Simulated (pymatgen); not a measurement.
# EuNi₂Ge₂ seen with X-rays and with neutrons

EuNi₂Ge₂, tetragonal, space group I4/mmm (No. 139), a = 4.106 Å and c = 10.049 Å (computed by DFT). The two patterns below are simulations from the same structure, for Cu Kα radiation (1.5418 Å) and neutrons of 1.909 Å (without magnetic scattering). The axis Q = 4π sin θ/λ doesn’t depend on the wavelength, so lines of the same planes stand at the same place.

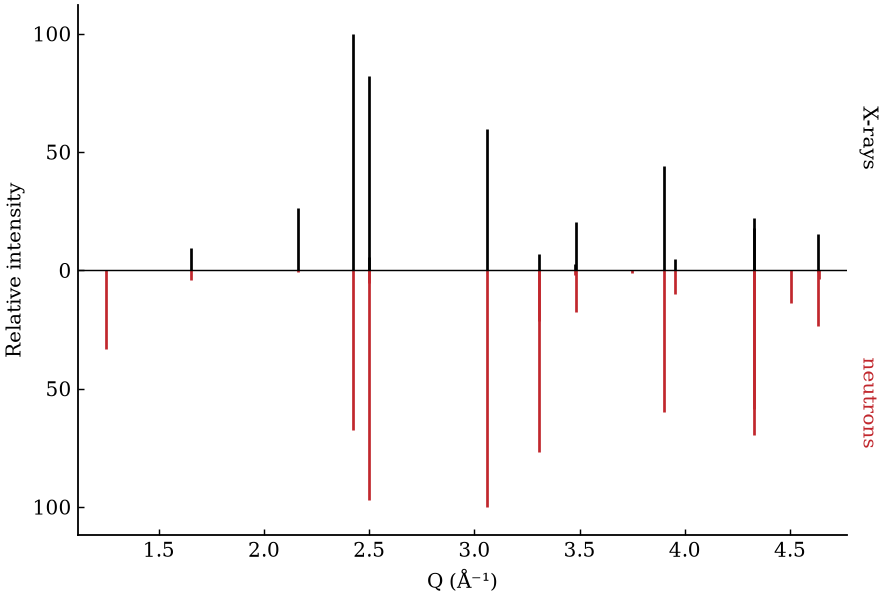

In the range that both cover, (103) (d = 2.596 Å) is the strongest line with X-rays and (200) (d = 2.053 Å) with neutrons. (114) goes from 7 % with X-rays to 77 % with neutrons. (103) goes from 100 % with X-rays to 67 % with neutrons. X-rays scatter from electrons, so Eu with 63 of them outweighs Ni with 28, and the atoms' scattering falls off towards high Q. Neutrons scatter from nuclei, without such a fall-off, and with scattering lengths that have nothing to do with the number of electrons: 7.2 fm for Eu, 8.2 fm for Ge and 10.3 fm for Ni. The X-ray pattern was computed with B factors of 0.3 to 0.5 Å², the neutron pattern with the atoms at rest. Both patterns are scaled to their strongest line in the range shown; lines under about 2 % are missing.

What the underlying runs cost (pymatgen, EuNi2Ge2), all on 1 thread of Arm Neoverse V1, shared host:

| run | wall time |
| --- | --- |
| X-ray powder pattern | 1.6 s |
| neutron powder pattern | 1.6 s |
